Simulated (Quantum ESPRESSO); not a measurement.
# Core-hole calculation of the O K edge in K4Br2O (I4/mmm), part 2 of 3

What does one-electron theory with a core hole give for the O K edge of K4Br2O (I4/mmm)?

Quantum ESPRESSO 7.5; X-ray absorption near-edge structure, plane-wave PAW LDA, one-electron final states by a Lanczos continued fraction.

So far. Step 2 (Ground state of the crystal): The mesh shows a gap of 0.82 eV, so the hole is first treated in a charged cell, without the excited electron. Step 3 (Spectrum without a core hole, ): The time allowed ran out, so this step gives no result.

### 6. Supercell with FCH, O atom 7

Level of this step: plane-wave PAW DFT, LDA, scalar-relativistic, self-consistent field (Quantum ESPRESSO).

The holes are 7.3 Å apart. The excited electron is left out and a uniform background balances the charge.

The absorber has 6 K at 2.57 Å (octahedral, site symmetry 4/mmm).

The input, scf.in:

```
&control
   calculation='scf', prefix='x', pseudo_dir='../pp', outdir='tmp', tprnfor=.true.
/
&system
   ibrav=0, nat=14, ntyp=4, nbnd=60
   ecutwfc=50, ecutrho=360
   occupations='fixed'
   tot_charge=1
/
&electrons
   conv_thr=1.4e-07, electron_maxstep=120
   mixing_beta=0.5
/
ATOMIC_SPECIES
Br 1.0 Br.lda-n-kjpaw.UPF
K 1.0 K.lda-spn-kjpaw.UPF
O0 1.0 O.lda-n-kjpaw-1sch.UPF
O 1.0 O.lda-n-kjpaw.UPF
CELL_PARAMETERS angstrom
  5.14500000 -5.14500000 0.00000000
  5.14500000 5.14500000 0.00000000
  -2.57250000 2.57250000 8.26350000
ATOMIC_POSITIONS crystal
Br   0.64610000 0.00000000 0.29220000
Br   0.14610000 0.50000000 0.29220000
Br   0.35390000 0.00000000 0.70780000
Br   0.85390000 0.50000000 0.70780000
K    0.84470000 0.00000000 0.68940000
K    0.34470000 0.50000000 0.68940000
K    0.15530000 0.00000000 0.31060000
K    0.65530000 0.50000000 0.31060000
K    0.25000000 0.25000000 0.00000000
K    0.75000000 0.75000000 0.00000000
K    0.75000000 0.25000000 0.00000000
K    0.25000000 0.75000000 0.00000000
O0   0.00000000 0.00000000 0.00000000
O    0.50000000 0.50000000 0.00000000
K_POINTS automatic
3 3 3 0 0 0
```

On the command line:

```
OMP_NUM_THREADS=1 mpirun --oversubscribe --bind-to none -np 4 pw.x -nk 4 -in scf.in > scf.out
```

The log of the run:

```text
     [... banner and references ...]
[banner, memory and clock lines left out]
using ibrav=0 with symmetry is DISCOURAGED, use correct ibrav instead

     G-vector sticks info

     bravais-lattice index     =            0
     lattice parameter (alat)  =      13.7499  a.u.
     unit-cell volume          =    2952.3061 (a.u.)^3
     number of atoms/cell      =           14
     number of atomic types    =            4
     number of electrons       =       112.00
     number of Kohn-Sham states=           60
     kinetic-energy cutoff     =      50.0000  Ry
     charge density cutoff     =     360.0000  Ry
     scf convergence threshold =      1.4E-07
     mixing beta               =       0.5000
     number of iterations used =            8  plain     mixing
     Exchange-correlation= SLA  PZ   NOGX NOGC
                           (   1   1   0   0   0   0   0)

     celldm(1)=  13.749891  celldm(2)=   0.000000  celldm(3)=   0.000000
     celldm(4)=   0.000000  celldm(5)=   0.000000  celldm(6)=   0.000000

     crystal axes: (cart. coord. in units of alat)
               a(1) = (   0.707107  -0.707107   0.000000 )
               a(2) = (   0.707107   0.707107   0.000000 )
               a(3) = (  -0.353553   0.353553   1.135700 )

     reciprocal axes: (cart. coord. in units 2 pi/alat)
               b(1) = (  0.707107 -0.707107  0.440257 )
               b(2) = (  0.707107  0.707107 -0.000000 )
               b(3) = ( -0.000000  0.000000  0.880514 )

     PseudoPot. #1 for Br:     Pseudo is Projector augmented-wave + core cor, Zval =  7.0

     ../pp/K.lda-spn-kjpaw.UPF
     Pseudo is Projector augmented-wave + core cor, Zval =  9.0
     Shape of augmentation charge: PSQ
[...]
iteration # 12     ecut=    50.00 Ry     beta= 0.50
     Davidson diagonalization with overlap
     ethr =  5.29E-10,  avg # of iterations =  5.0

     End of self-consistent calculation

          k = 0.0000 0.0000 0.0000 ( 17663 PWs)   bands (ev):

   -26.7615 -26.7577 -25.9023 -25.8567 -25.8567 -25.8198 -25.7035 -25.7022
   -15.9746 -11.2146 -11.2136 -11.1121 -11.0641 -11.0309 -10.5020 -10.4873
   -10.4855 -10.4824 -10.4294 -10.3032  -9.8048  -9.8034  -9.8023  -9.7090
    -9.7084  -9.6648  -9.6164  -9.4989  -9.4865  -9.4332  -9.4303  -9.4275
    -9.3704  -9.3666  -9.2827  -9.2456  -9.2270  -8.6293  -1.5481  -1.4809
    -1.4778   0.2768   0.4359   0.5169   0.5903   0.6729   0.7301   0.7472
     0.7705   0.8061   0.9263   0.9414   0.9495   3.5089   3.5281   3.5497
     4.8689   6.8734   7.3312   7.4298

     [... bands of 7 further k-points ...]

     highest occupied, lowest unoccupied level (ev):     3.5499    4.8689

!    total energy              =   -1763.43820580 Ry
     total all-electron energy =    -30696.873892 Ry
     estimated scf accuracy    <       0.00000005 Ry

     The total energy is the sum of the following terms:
     one-electron contribution =    -307.71771058 Ry
     hartree contribution      =     196.60253692 Ry
     xc contribution           =    -140.01397409 Ry
     ewald contribution        =    -404.20928647 Ry
     one-center paw contrib.   =   -1108.09977159 Ry

     convergence has been achieved in  12 iterations

     Forces acting on atoms (cartesian axes, Ry/au):

     atom    1 type  1   force =     0.00000000    0.00000000   -0.00898912
     atom    2 type  1   force =     0.00000000    0.00000000   -0.01275008
     atom    3 type  1   force =     0.00000000    0.00000000    0.00898912
[...]
atom   13 type  3   force =     0.00000000    0.00000000    0.00000000
     atom   14 type  4   force =     0.00000000    0.00000000    0.00000000

     Total force =     0.051419     Total SCF correction =     0.001117

     XML data file, charge density, pseudopotentials, collected wavefunctions
```

Elapsed: 72 s, on 4 MPI ranks of Intel Xeon Platinum 8488C (Sapphire Rapids), shared host; peak memory 0.57 GiB; 4.8 min of CPU time.

Energy with the hole: -417652.246 eV, cores included.

### 7. Spectrum with FCH, O atom 7

The Lanczos recursion gives the spectrum without computing empty bands; each polarisation needs a run of its own on the full k mesh. xe0 is set between filled and empty states, and states below it are cut. The file of filecore holds the core orbital, taken from the hole-free data set.

The input, xspectra.in:

```
&input_xspectra
   calculation='xanes_dipole', edge='K'
   prefix='x', outdir='tmp', xiabs=3, xe0=4.2094
   xonly_plot=.false., x_save_file='xanes.sav'
   xniter=3000, xcheck_conv=20, xerror=0.005
   xcoordcrys=.false., xepsilon(1)=1, xepsilon(2)=0, xepsilon(3)=0
/
&plot
   xnepoint=413, xemin=-10, xemax=45, terminator=.true., cut_occ_states=.true.
   xgamma=0.4
/
&pseudos
   filecore='../O.wfc'
/
&cut_occ
   cut_desmooth=0.1, cut_stepl=0.05, cut_stepu=0.05, cut_ierror=1e-5
/
4 3 4 0 0 0
```

xspectra_1.in, as its differences from xspectra.in of step 7:

```diff
@@ -5,3 +5,3 @@
    xniter=3000, xcheck_conv=20, xerror=0.005
-   xcoordcrys=.false., xepsilon(1)=1, xepsilon(2)=0, xepsilon(3)=0
+   xcoordcrys=.false., xepsilon(1)=0, xepsilon(2)=0, xepsilon(3)=1
 /
```

On the command line:

```
OMP_NUM_THREADS=1 mpirun --oversubscribe --bind-to none -np 4 xspectra.x -nk 4 -in xspectra.in > xspectra.out
```

The log of the run:

```text
     [... banner and references ...]
Reading input_file

     calculation: xanes_dipole

     xepsilon  [cartesian coordinates]:   1.000000   0.000000   0.000000

     xonly_plot: FALSE
        => complete calculation: Lanczos + spectrum plot

     filecore (core-wavefunction file): ../O.wfc

     main plot parameters:
        cut_occ_states: TRUE
        gamma_mode:  constant
        -> using xgamma [eV]:  0.40
        xemin [eV]: -10.00
        xemax [eV]:  45.00
        xnepoint:  413
        xe0 [eV]:   4.209400 (energy zero read in input file)

     WARNING: variable ef_r is obsolete

                      Reading SCF save directory: x.save

     tmp/x.save/

     Exchange-correlation= PZ
                           (   1   1   0   0   0   0   0)

     G-vector sticks info

                           Getting the Fermi energy

     From SCF save directory:
        ehomo [eV]:    3.5499 (highest occupied level)
        elumo [eV]:    4.8689 (lowest occupied level)
        ef    [eV]:    3.5499

     -> ef (in eV) will be written in x_save_file

                           Energy zero of the spectrum

     -> ef will NOT be used as energy zero of the spectrum
       (because xe0 read in input file)

     G-vector sticks info

     bravais-lattice index     =            0
     lattice parameter (alat)  =      13.7499  a.u.
     unit-cell volume          =    2952.3061 (a.u.)^3
     number of atoms/cell      =           14
     number of atomic types    =            4
     number of electrons       =       112.00
     number of Kohn-Sham states=           60
     kinetic-energy cutoff     =      50.0000  Ry
     charge density cutoff     =     360.0000  Ry
     Exchange-correlation= PZ
                           (   1   1   0   0   0   0   0)

     celldm(1)=  13.749891  celldm(2)=   0.000000  celldm(3)=   0.000000
     celldm(4)=   0.000000  celldm(5)=   0.000000  celldm(6)=   0.000000

     crystal axes: (cart. coord. in units of alat)
               a(1) = (   0.707107  -0.707107   0.000000 )
               a(2) = (   0.707107   0.707107   0.000000 )
               a(3) = (  -0.353553   0.353553   1.135700 )

     reciprocal axes: (cart. coord. in units 2 pi/alat)
               b(1) = (  0.707107 -0.707107  0.440257 )
               b(2) = (  0.707107  0.707107  0.000000 )
               b(3) = ( -0.000000  0.000000  0.880514 )

     PseudoPot. #1 for Br:     Pseudo is Projector augmented-wave + core cor, Zval =  7.0

     ../pp/K.lda-spn-kjpaw.UPF
     Pseudo is Projector augmented-wave + core cor, Zval =  9.0
     Shape of augmentation charge: PSQ
     Using radial grid of 1165 points,  6 beta functions with:
                l(1) =   0
                l(2) =   0
                l(3) =   1
                l(4) =   1
                l(5) =   2
[...]
Q(r) pseudized with 0 coefficients

     ../pp/O.lda-n-kjpaw-1sch.UPF
     Pseudo is Projector augmented-wave + core cor, Zval =  7.0
     Shape of augmentation charge: PSQ
     Using radial grid of 1095 points,  4 beta functions with:
[...]
Q(r) pseudized with 0 coefficients

     ../pp/O.lda-n-kjpaw.UPF
     Pseudo is Projector augmented-wave + core cor, Zval =  6.0
     Shape of augmentation charge: PSQ
     Using radial grid of 1095 points,  4 beta functions with:
[...]
l(2) =   0
                l(3) =   1
                l(4) =   1
     Q(r) pseudized with 0 coefficients

     atomic species   valence    mass     pseudopotential
     Br                7.00     1.00000     Br( 1.00)
     K                 9.00     1.00000     K ( 1.00)
     O0                7.00     1.00000     O ( 1.00)
     O                 6.00     1.00000     O ( 1.00)

      8 Sym. Ops., with inversion, found

   Cartesian axes

     site n.     atom                  positions (alat units)
         1        Br     tau(   1) = (   0.3535534  -0.3535534   0.3318516  )
         2        Br     tau(   2) = (   0.3535534   0.3535534   0.3318516  )
[...]
k(    3) = (   0.0000000   0.0000000   0.4402571), wk =   0.0416667
        k(    4) = (   0.0000000   0.0000000   0.6603856), wk =   0.0416667
        k(    5) = (   0.2357023   0.2357023   0.0000000), wk =   0.0416667
[...]
k(   46) = (   1.0017346  -0.0589256   0.5503214), wk =   0.0416667
        k(   47) = (   1.0017346  -0.0589256   0.7704499), wk =   0.0416667
        k(   48) = (   1.0017346  -0.0589256   0.9905784), wk =   0.0416667

     Dense  grid:   340565 G-vectors     FFT dimensions: (  90,  90, 108)

     Smooth grid:   141029 G-vectors     FFT dimensions: (  64,  64,  80)

     The potential is recalculated from file :
     tmp/x.save/charge-density

     Starting wfcs are   88 atomic wfcs
     Checking if some PAW data can be deallocated...

               Reading core wavefunction file for the absorbing atom

     ../O.wfc successfully read

                              Attributing the PAW radii
                     for the absorbing atom [units: Bohr radius]

        PAW proj 1: r_paw(l= 0)= 1.95  (1.5*r_cut)
        PAW proj 2: r_paw(l= 0)= 1.95  (1.5*r_cut)
        PAW proj 3: r_paw(l= 1)= 2.03  (1.5*r_cut)
        PAW proj 4: r_paw(l= 1)= 2.03  (1.5*r_cut)

        NB: The calculation will not necessary use all these r_paw values.
            - For a edge in the electric-dipole approximation,
              only the r_paw(l=1) values are used.
            - For a K edge in the electric-quadrupole approximation,
              only the r_paw(l=2) values are used.

            - For a L2 or L3 edge in the electric-quadrupole approximation,

              all projectors (s, p and d) are used.

                          Starting XANES calculation
                     in the electric dipole approximation

     Method of calculation based on the Lanczos recursion algorithm
        - STEP 1: Construction of a kpoint-dependent Lanczos basis,
          in which the Hamiltonian is tridiagonal (each 'iter'
          corresponds to the calculation of one more Lanczos vector)
        - STEP 2: Calculation of the cross-section as a continued fraction
          averaged over the k-points.

     ... Begin STEP 1 ...

        Radial transition matrix element(s) used in the calculation of the
        initial vector of the Lanczos basis (|tilde{phi}_abs> normalized)
        | For PAW proj. (l=1) #1: radial matrix element =   0.161351071
        | For PAW proj. (l=1) #2: radial matrix element =   0.207521030

NB: the    12 k-point are not all listed below because npool=  4
        |-------------------------------------------------------------
        ! k-point #     1:  ( 0.0000,  0.0000,  0.0000),  0.0417,   1
        |-------------------------------------------------------------
 okvan= T
        |   Norm of the initial Lanczos vector: 0.11107143E+00
        |   Estimated error at iter     20:   1.00513014
        |   Estimated error at iter     40:   0.36497936
        |   Estimated error at iter     60:   0.12421458
        |   Estimated error at iter     80:   0.07131531
        |   Estimated error at iter    100:   0.10337668
[...]
!   => CONVERGED at iter    340 with error=  0.00430777
        |-------------------------------------------------------------
        ! k-point #     2:  ( 0.0000,  0.0000,  0.2201),  0.0417,   1
        |-------------------------------------------------------------
 okvan= T
        |   Norm of the initial Lanczos vector: 0.11107289E+00
[...]
!   => CONVERGED at iter    460 with error=  0.00279280
        |-------------------------------------------------------------
     [... 9 further k-points ...]
        ! k-point #    12:  ( 0.4714,  0.4714,  0.6604),  0.0417,   1
        |-------------------------------------------------------------
 okvan= T
        |   Norm of the initial Lanczos vector: 0.11107022E+00
[...]
|   Estimated error at iter    400:   0.00890537
        |   Estimated error at iter    420:   0.00759519
        |   Estimated error at iter    440:   0.00513508
        !   => CONVERGED at iter    460 with error=  0.00398479

     Results of STEP 1 successfully written in x_save_file
     x_save_file name:
     ->  xanes.sav
     x_save_file version:  2

     ... End STEP 1 ...

     ... Begin STEP 2 ...

     The spectrum is calculated using the following parameters:
        xe0 [eV]:    4.2094
        the occupied states are elimintate from the spectrum
        xemin [eV]: -10.00
        xemax [eV]:  45.00
        xnepoint:  413
        constant broadening parameter [eV]:    0.400
        Core level energy [eV]:  -543.1
         (from electron binding energy of neutral atoms in X-ray data booklet)

     Cross-section successfully written in xanes.dat

     ... End STEP 2 ...

                                END JOB XSpectra
```

Elapsed: 5.2 min, on 4 MPI ranks; peak memory 0.41 GiB; 21 min of CPU time.

The O K spectrum, O atom 7, full core hole (charged cell) (energy from the lowest empty level; intensity scaled to a mean of 1 over the first 20 eV; the points at xe0, where the cut of filled states can leave a spike, are interpolated; polarised curves are means over the symmetry-equivalent atoms):

| E (eV) | isotropic | ε ⊥ c | ε ∥ c |
| --- | --- | --- | --- |
| -2.0 | 0.04 | 0.04 | 0.04 |
| -0.5 | 0.07 | 0.06 | 0.08 |
| 1.0 | 0.22 | 0.19 | 0.28 |
| 2.5 | 0.91 | 0.95 | 0.84 |
| 4.0 | 1.31 | 1.28 | 1.38 |
| 5.5 | 1.30 | 1.16 | 1.59 |
| 7.0 | 1.71 | 1.37 | 2.38 |
| 8.5 | 1.07 | 1.37 | 0.48 |
| 10.0 | 1.12 | 1.39 | 0.58 |
| 11.5 | 0.92 | 0.90 | 0.95 |
| 13.0 | 0.96 | 0.76 | 1.37 |
| 14.5 | 1.07 | 1.07 | 1.07 |
| 16.0 | 0.79 | 0.85 | 0.66 |
| 17.5 | 0.70 | 0.70 | 0.69 |
| 19.0 | 0.88 | 0.89 | 0.86 |
| 20.5 | 1.03 | 1.00 | 1.09 |
| 22.0 | 1.21 | 1.29 | 1.04 |
| 23.5 | 1.03 | 0.94 | 1.20 |
| 25.0 | 0.94 | 0.99 | 0.83 |
| 26.5 | 0.94 | 0.88 | 1.07 |
| 28.0 | 0.96 | 0.97 | 0.93 |
| 29.5 | 0.91 | 0.90 | 0.93 |
| 31.0 | 0.78 | 0.76 | 0.83 |

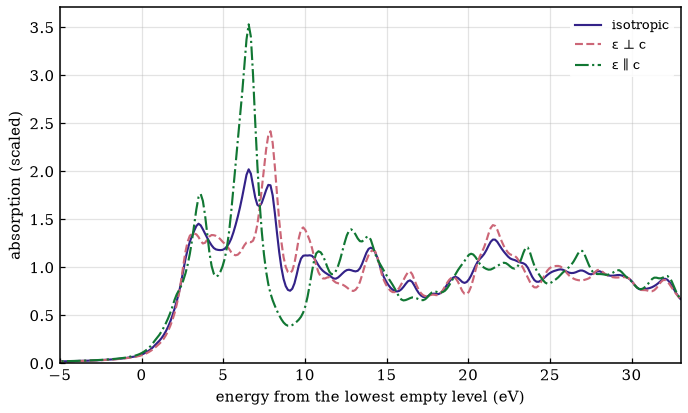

The O K edge, O atom 7, full core hole (charged cell): main maxima at 3.5, 6.6 and 7.8 eV.

Main maxima below 24 eV (height): 3.5 eV (1.45), 6.6 eV (2.02), 7.8 eV (1.86), 10.3 eV (1.12), 14.0 eV (1.20) and 21.5 eV (1.29). A K edge sees empty p states on the absorber.

The hole costs E(hole) − E(ground) = 526.68 eV, and the lowest empty level of the hole cell lies at 4.87 eV, which puts the zero at 531.55 eV. One term is added: -8.83 eV, since the hole is spin-paired here and a spin-polarised one costs that much less in the free atom (computed apart). The photon energy is then 522.72 eV. The functional and the charged cell's background leave an error in such absolute values: in the free atom LDA prices this hole 4.1 eV below PBE (computed apart), and PBE is itself good to a few eV.

### 8. Another broadening

The final state's lifetime shortens with energy, so measured features broaden above the edge; the saved Lanczos coefficients are redrawn with a width that grows.

The input, xspectra_plot.in:

```
&input_xspectra
   calculation='xanes_dipole', edge='K'
   prefix='x', outdir='tmp', xiabs=3, xe0=4.2094
   xonly_plot=.true., x_save_file='xanes.sav'
   xniter=3000, xcheck_conv=20, xerror=0.005
   xcoordcrys=.false., xepsilon(1)=1, xepsilon(2)=0, xepsilon(3)=0
/
&plot
   xnepoint=413, xemin=-10, xemax=45, terminator=.true., cut_occ_states=.true.
   gamma_mode='variable', gamma_energy(1)=4, gamma_energy(2)=25, gamma_value(1)=0.3, gamma_value(2)=2.5
/
&pseudos
   filecore='../O.wfc'
/
&cut_occ
   cut_desmooth=0.1, cut_stepl=0.05, cut_stepu=0.05, cut_ierror=1e-5
/
4 3 4 0 0 0
```

On the command line:

```
OMP_NUM_THREADS=1 xspectra.x -in xspectra_plot.in > xspectra_plot.out
```

The log of the run:

```text
     [... banner and references ...]
Reading input_file
     -------------------------------------------------------------------------

     calculation: xanes_dipole

     xonly_plot: TRUE
        => only the spectrum plot

     main plot parameters:
        cut_occ_states: TRUE
        gamma_mode:  variable
        -> first, constant up to point ( 4.00, 0.30) [eV]
        -> then, linear up to point (25.00, 2.50) [eV]
        -> finally, constant up to xemax
        xemin [eV]: -10.00
        xemax [eV]:  45.00
        xnepoint:  413
[...]
xemin [eV]: -10.00
        xemax [eV]:  45.00
        xnepoint:  413
        energy-dependent broadening parameter:
         -> first, constant up to point ( 4.00, 0.30) [eV]
         -> then, linear up to point (25.00, 2.50) [eV]
         -> finally, constant up to xemax
        Core level energy [eV]:  -543.1
         (from electron binding energy of neutral atoms in X-ray data booklet)

     Cross-section successfully written in xanes.dat

     -------------------------------------------------------------------------
                                END JOB XSpectra
     -------------------------------------------------------------------------
[key lines of the parts left out:]
Fermi level [eV]:   3.5499
```

Wall time 2.5 s (1 MPI rank); peak memory 0.05 GiB.

With a Lorentzian half width 0.3 eV up to 4 eV, rising linearly to 2.5 eV at 25 eV (counted from xe0, 0.7 eV below the zero used here), the maxima are 3.5 eV (1.55), 6.6 eV (1.77), 10.0 eV (1.04) and 21.8 eV (0.97).

### 9. Spectrum with FCH, other settings, O atom 7

This attempt departs from the first core-hole run: limit of Lanczos steps from 3000 to low.

xspectra.in: that of step 7 with these lines changed.

```diff
@@ -4,3 +4,3 @@
    xonly_plot=.false., x_save_file='xanes.sav'
-   xniter=3000, xcheck_conv=20, xerror=0.005
+   xniter=20, xcheck_conv=20, xerror=0.005
    xcoordcrys=.false., xepsilon(1)=1, xepsilon(2)=0, xepsilon(3)=0
@@ -17,2 +17,2 @@
 /
-4 3 4 0 0 0
+2 2 2 0 0 0
```

On the command line:

```
OMP_NUM_THREADS=1 mpirun --oversubscribe --bind-to none -np 4 xspectra.x -nk 4 -in xspectra.in > xspectra.out
```

The log of the run:

```text
     [... banner and references ...]
Reading input_file

     calculation: xanes_dipole

     xepsilon  [cartesian coordinates]:   1.000000   0.000000   0.000000

     xonly_plot: FALSE
        => complete calculation: Lanczos + spectrum plot

     filecore (core-wavefunction file): ../O.wfc

     main plot parameters:
        cut_occ_states: TRUE
        gamma_mode:  constant
        -> using xgamma [eV]:  0.40
        xemin [eV]: -10.00
        xemax [eV]:  45.00
        xnepoint:  413
        xe0 [eV]:   4.209400 (energy zero read in input file)

[...]
Results of STEP 1 successfully written in x_save_file
     x_save_file name:
     ->  xanes.sav
     x_save_file version:  2

     ... End STEP 1 ...

     ... Begin STEP 2 ...

     The spectrum is calculated using the following parameters:
        xe0 [eV]:    4.2094
        the occupied states are elimintate from the spectrum
        xemin [eV]: -10.00
        xemax [eV]:  45.00
        xnepoint:  413
        constant broadening parameter [eV]:    0.400
        Core level energy [eV]:  -543.1
         (from electron binding energy of neutral atoms in X-ray data booklet)

     Cross-section successfully written in xanes.dat

     ... End STEP 2 ...

                                END JOB XSpectra
```

Elapsed: 16 s, on 4 MPI ranks; peak memory 0.41 GiB.

The run stopped without converging, so none of its numbers is a property of the system.

The fault put into the input: too few Lanczos steps.

The first core-hole run, which has the sound setting, is the one that is kept.

(Part 2 of 3 ends here.)

[Banner, clock and machine lines of the logs are left out without a mark of their own.]

[Logs are printed without paths, hosts, clocks, repeated set-up lines and the standing remarks that a program may print on its own settings, such as how far it seeks lower states.]

[Hosts, paths, dates, database ids (printed as entryN), source tags and the programs' standing remarks are cut or masked in the printed files.]

[Lists of maxima count a maximum above −3 eV only where it reaches 4 % of the highest in the window and stands out from its surroundings by 2 % of it (1.5 % where it reaches 55 %); shoulders and weaker maxima are passed over, and of the rest the first, up to two pre-edge ones and the few strongest are named.]
